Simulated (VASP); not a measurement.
# Band structure of Cu₂O

Cuprite (Cu₂O), cubic, space group Pn3̄m (No. 224); a = 4.325 Å. The plot shows bands calculated in VASP with the PBEsol functional (6 × 6 × 6 k-points). Zero is the top of the valence band.

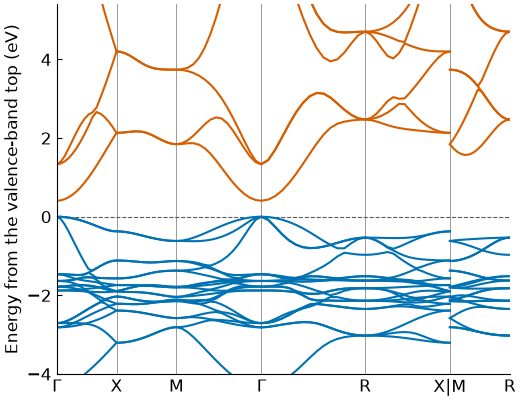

**Where on the path does the valence band peak?** At Γ.

**Where is the bottom of the conduction band?** At Γ.

**Is the gap on this path direct, and how large is it?** Direct, 0.41 eV.

Gaps from PBEsol tend to fall short of measured ones, often by a third or more.

The run (VASP, SCF and bands, PBEsol, Cu2O, 6 atoms, k-mesh 6×6×6, cutoff 520 eV) took 61 s on 4 MPI ranks of Intel Xeon Platinum 8259CL at 2.50GHz (Skylake/Cascade Lake), shared host.
